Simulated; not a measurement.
# MoS₂ and MoSe₂ side by side

MoS₂ and MoSe₂ in single layers of one structure, both from a PBEsol calculation with spin–orbit coupling by the program. They differ in one element alone, S and Se, which stand in one column of the periodic table. Each panel has its zero at its own valence-band top.

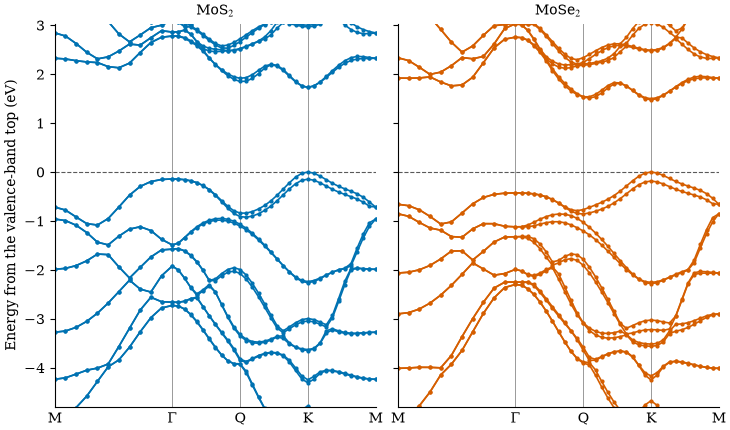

| compound | a (Å) | gap on the path (eV) | kind | valence top | conduction bottom |
| --- | --- | --- | --- | --- | --- |
| MoS₂ | 3.14 | 1.73 | direct | K | K |
| MoSe₂ | 3.27 | 1.48 | direct | K | K |

From MoS₂ to MoSe₂ the gap falls, from 1.73 to 1.48 eV. Both gaps are direct on this path. Spin–orbit coupling is included.

Measured cost of the runs behind these results (SCF, fields at the nuclei and bands, PBEsol, spin-orbit, 3 atoms, k-mesh 12×12×1, cutoff 420 eV), all on 4 threads of Arm Neoverse V2, shared host:

| formula | wall time |
| --- | --- |
| MoS2 | 20 s |
| MoSe2 | 39 s |
